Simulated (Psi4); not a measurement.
**C3H6S (propylene sulfide) at B3LYP/6-31G(d) (spherical functions)**

What is the vertical ionisation energy of C3H6S (propylene sulfide) at B3LYP/6-31G* (spherical functions)? 

The results are computed with Psi4 1.11.

**What was measured.**

From NIST CCCBDB, for the gas: dipole moment 1.95 D.

How close the calculation comes is told below.

## 1. Starting point

C3H6S has 10 atoms, charge 0, and is taken as a singlet. As SMILES, `CC1CS1`. The shape is that of a PBE0-D4/def2-TZVP optimisation.

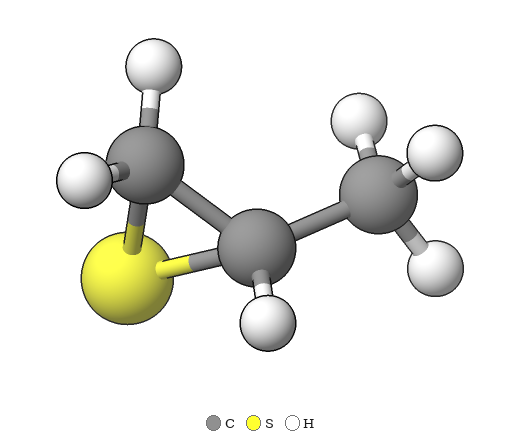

The structure, seen from a chosen angle (carbon grey, sulfur yellow, hydrogen white).

## 2. Energy and forces at B3LYP/6-31G(d) (spherical functions)

Contents of c3h6s.py:

```python
import psi4

psi4.set_memory('2200 MB')
psi4.set_num_threads(1)
psi4.set_output_file('output.dat', False)

geom = psi4.geometry("""
0 1
C     -0.771860     0.975470     0.157190
C      0.084710    -0.040410    -0.537730
C      0.907840    -0.984260     0.246900
S     -0.485520    -1.759240    -0.597550
H     -1.605710     1.286790    -0.474650
H     -1.181030     0.564280     1.081900
H     -0.181470     1.864830     0.400890
H      0.518080     0.286930    -1.478850
H      0.825740    -0.939040     1.328110
H      1.889220    -1.255360    -0.126220
units angstrom
symmetry c1
no_reorient
no_com
""")

psi4.set_options({
    'basis': '6-31G*',
    'puream': True,
    'e_convergence': 1e-09,
    'd_convergence': 1e-08,
    'scf_type': 'pk',
    'dft_radial_points': 99,
    'dft_spherical_points': 590,
})

E = psi4.gradient('B3LYP', molecule=geom)
print('gradient / Eh bohr^-1')
print(E.np.round(6))
for k, v in sorted(psi4.core.scalar_variables().items()):
    print(f'{k:45s} {v:18.10f}')
```

The run is started by

```
$ python c3h6s.py
```

output.dat:

```text
[...]
  Running in c1 symmetry.
[...]
  Nuclear repulsion =  161.000948939061118
[...]
  Multiplicity = 1
[...]
  Nalpha       = 20
  Nbeta        = 20
[...]
    Number of basis functions: 72
[...]
   @RKS iter   1:  -515.82254443284717   -3.80952e-02   9.78698e-03 DIIS/ADIIS
[...]
   @RKS iter  12:  -516.09647258702591    7.95808e-13   1.21804e-09 DIIS
[...]
    Orbital Energies [Eh]
    ---------------------
    Doubly Occupied:
       1A    -88.843722     2A    -10.224546     3A    -10.215143
       4A    -10.180299     5A     -7.920864     6A     -5.885196
       7A     -5.881822     8A     -5.874099     9A     -0.874312
      10A     -0.726967    11A     -0.617014    12A     -0.581744
      13A     -0.490909    14A     -0.446076    15A     -0.422493
      16A     -0.396253    17A     -0.372986    18A     -0.313953
      19A     -0.300763    20A     -0.222448
[...]
  @RKS Final Energy:  -516.09647258702591
   => Energetics <=
    Nuclear Repulsion Energy =            161.0009489390611179
    One-Electron Energy =               -1027.0881455098742663
    Two-Electron Energy =                 385.7212442787927102
    DFT Exchange-Correlation Energy =     -35.7305202950055261
    Empirical Dispersion Energy =           0.0000000000000000
    VV10 Nonlocal Energy =                  0.0000000000000000
    Total Energy =                       -516.0964725870259144
[...]
 Multipole Moments:
 ------------------------------------------------------------------------------------
     Multipole            Electronic (a.u.)      Nuclear  (a.u.)        Total (a.u.)
 ------------------------------------------------------------------------------------
 L = 1.  Multiply by 2.5417464519 to convert [e a0] to [Debye]
 Dipole X            :         12.1190526          -11.6772791            0.4417735
 Dipole Y            :         51.0358498          -50.3321184            0.7037314
 Dipole Z            :         18.4294597          -18.2008216            0.2286381
 Magnitude           :                                                    0.8617872
[...]
  -Total Gradient:
     Atom            X                  Y                   Z
    ------   -----------------  -----------------  -----------------
       1        0.002295318893    -0.003848160772    -0.001970204734
       2       -0.004096303817    -0.006111271319     0.003920006674
       3       -0.007684239878    -0.001745436872    -0.005146581607
       4        0.011945127189     0.015901755531     0.005733072536
       5        0.002002003984    -0.000905560730     0.001108845522
       6        0.001105153701     0.000128919744    -0.001927148783
       7       -0.000962328974    -0.002115922998    -0.000684214653
       8       -0.000842924265    -0.001591910491     0.001530385358
       9       -0.001118793333     0.000059725012    -0.002360025307
      10       -0.002643455319     0.000225984079    -0.000199482178
[...]
```

The script printed:

```text
gradient / Eh bohr^-1
[[ 2.2950e-03 -3.8480e-03 -1.9700e-03]
 [-4.0960e-03 -6.1110e-03  3.9200e-03]
 [-7.6840e-03 -1.7450e-03 -5.1470e-03]
 [ 1.1945e-02  1.5902e-02  5.7330e-03]
 [ 2.0020e-03 -9.0600e-04  1.1090e-03]
 [ 1.1050e-03  1.2900e-04 -1.9270e-03]
 [-9.6200e-04 -2.1160e-03 -6.8400e-04]
 [-8.4300e-04 -1.5920e-03  1.5300e-03]
 [-1.1190e-03  6.0000e-05 -2.3600e-03]
 [-2.6430e-03  2.2600e-04 -1.9900e-04]]
CURRENT ENERGY                                   -516.0964725870
CURRENT REFERENCE ENERGY                         -516.0964725870
DD SOLVATION ENERGY                                 0.0000000000
DFT FUNCTIONAL TOTAL ENERGY                      -516.0964725870
DFT TOTAL ENERGY                                 -516.0964725870
DFT VV10 ENERGY                                     0.0000000000
DFT XC ENERGY                                     -35.7305202950
GRID ELECTRONS ALPHA                               19.9999982656
GRID ELECTRONS BETA                                19.9999982656
GRID ELECTRONS TOTAL                               39.9999965311
NUCLEAR REPULSION ENERGY                          161.0009489391
ONE-ELECTRON ENERGY                             -1027.0881455099
PCM POLARIZATION ENERGY                             0.0000000000
PE ENERGY                                           0.0000000000
SCF ITERATION ENERGY                             -516.0964725870
SCF ITERATIONS                                     12.0000000000
SCF TOTAL ENERGY                                 -516.0964725870
TWO-ELECTRON ENERGY                               385.7212442788
XC GRID RADIAL POINTS                              99.0000000000
XC GRID SPHERICAL POINTS                          590.0000000000
XC GRID TOTAL POINTS                           547359.0000000000
```

It took 27 s on 1 thread of Intel Xeon Platinum 8259CL at 2.50GHz (Skylake/Cascade Lake), shared host; peak memory 1.3 GiB.

## 3. The doublet cation: a single-point energy at UB3LYP/6-31G(d) (spherical functions)

Contents of c3h6s.json:

```json
{
  "schema_name": "qcschema_input",
  "schema_version": 1,
  "molecule": {
    "schema_name": "qcschema_molecule",
    "schema_version": 2,
    "symbols": ["C", "C", "C", "S", "H", "H", "H", "H", "H", "H"],
    "geometry": [-1.45860401, 1.84337114, 0.29704605, 0.1600787, -0.07636383, -1.01616243, 1.71556896, -1.85998184, 0.46657338, -0.91749983, -3.32448179, -1.12920585, -3.03435214, 2.43168068, -0.89695851, -2.23182324, 1.06633466, 2.04449469, -0.3429286, 3.52401797, 0.75757231, 0.97902931, 0.54221912, -2.79462148, 1.56042245, -1.77452842, 2.50976416, 3.57010839, -2.37228659, -0.23852123],
    "molecular_charge": 1,
    "molecular_multiplicity": 2,
    "fix_symmetry": "c1"
  },
  "driver": "energy",
  "model": {
    "method": "b3lyp",
    "basis": "6-31G*"
  },
  "keywords": {
    "reference": "uks",
    "puream": true,
    "e_convergence": 1e-09,
    "d_convergence": 1e-08,
    "scf_type": "pk",
    "dft_radial_points": 99,
    "dft_spherical_points": 590,
    "maxiter": 100
  }
}
```

The run is started by

```
$ psi4 --qcschema c3h6s.json -n 1 --memory 2200MB
```

stdout:

```text
[...]
  Running in c1 symmetry.
[...]
  Nuclear repulsion =  161.000948948537257
[...]
  Multiplicity = 2
[...]
  Nalpha       = 20
  Nbeta        = 19
[...]
    Number of basis functions: 72
[...]
   @UKS iter   1:  -515.51116106586028    2.73288e-01   9.70893e-03 DIIS/ADIIS
[...]
   @UKS iter  16:  -515.77597236672921   -1.25056e-12   5.96320e-09 DIIS
[...]
   @S^2 Observed:                7.537269685E-01
[...]
    Orbital Energies [Eh]
    ---------------------
    Alpha Occupied:
       1A    -89.184405     2A    -10.462883     3A    -10.454365
       4A    -10.374282     5A     -8.257743     6A     -6.225761
       7A     -6.217259     8A     -6.213285     9A     -1.146091
      10A     -0.946320    11A     -0.884255    12A     -0.813570
      13A     -0.731651    14A     -0.684801    15A     -0.629424
      16A     -0.613254    17A     -0.591859    18A     -0.565568
      19A     -0.551809    20A     -0.542193
    Alpha Virtual:
      21A     -0.235670    22A     -0.187349    23A     -0.100356
      24A     -0.080249    25A     -0.053759    26A     -0.029749
[...]
  @UKS Final Energy:  -515.77597236672921
   => Energetics <=
    Nuclear Repulsion Energy =            161.0009489485372569
    One-Electron Energy =               -1016.7064827365037445
    Two-Electron Energy =                 375.4046584127919459
    DFT Exchange-Correlation Energy =     -35.4750969915547074
    Empirical Dispersion Energy =           0.0000000000000000
    VV10 Nonlocal Energy =                  0.0000000000000000
    Total Energy =                       -515.7759723667292064
[...]
 Multipole Moments:
 ------------------------------------------------------------------------------------
     Multipole            Electronic (a.u.)      Nuclear  (a.u.)        Total (a.u.)
 ------------------------------------------------------------------------------------
 L = 1.  Multiply by 2.5417464519 to convert [e a0] to [Debye]
 Dipole X            :         -0.7653497            1.1980457            0.4326960
 Dipole Y            :         -5.8043319            5.8491614            0.0448295
 Dipole Z            :         -2.1555037            2.1944892            0.0389855
 Magnitude           :                                                    0.4367555
[...]
```

The result, in JSON:

```text
{
 "driver": "energy",
 "model": {
  "method": "b3lyp",
  "basis": "6-31G*"
 },
 "success": true,
 "return_result": -515.7759723667292,
 "properties": {
  "calcinfo_nbasis": 72,
  "calcinfo_nmo": 72,
  "calcinfo_nalpha": 20,
  "calcinfo_nbeta": 19,
  "calcinfo_natom": 10,
  "nuclear_repulsion_energy": 161.00094894853726,
  "return_energy": -515.7759723667292,
  "scf_one_electron_energy": -1016.7064827365037,
  "scf_two_electron_energy": 375.40465841279195,
  "scf_xc_energy": -35.47509699155471,
  "scf_dipole_moment": [0.4326960013884885, 0.04482947510367197, 0.03898554339437821],
  "scf_total_energy": -515.7759723667292,
  "scf_iterations": 16
 }
}
```

Wall time 41 s (1 thread of Intel Xeon Platinum 8259CL at 2.50GHz (Skylake/Cascade Lake), shared host); peak memory 1.3 GiB.

## 4. Summary of results

At B3LYP/6-31G* (spherical functions):

| quantity | value |
| --- | --- |
| singlet C3H6S: total energy | -516.09647 Eh |
| singlet C3H6S: dipole moment | 2.19 D |
| singlet C3H6S: HOMO energy | -6.05 eV |
| singlet C3H6S: LUMO energy | 0.44 eV |
| singlet C3H6S: HOMO–LUMO gap | 6.50 eV |
| singlet C3H6S: largest force on an atom | 1.064 eV/Å |
| doublet cation: total energy | -515.77597 Eh |
| doublet cation: HOMO energy (highest over α and β) | -14.70 eV |
| doublet cation: LUMO energy (lowest over α and β) | -11.34 eV |
| doublet cation: ⟨S²⟩ | 0.754 |
| vertical ionisation energy (to the doublet cation) | 8.721 eV |

In words: Removing an electron at fixed nuclei costs 8.72 eV (201 kcal/mol). The largest force (singlet C3H6S) is 1.06 eV/Å: the shape isn't a stationary point for this species at this level. The negative HOMO energy of the first species, 6.05 eV, lies 2.67 eV below that difference. At B3LYP/6-31G*: The measured dipole moment is 1.95 D (NIST CCCBDB); the computed value is 0.24 D (12 %) too high.
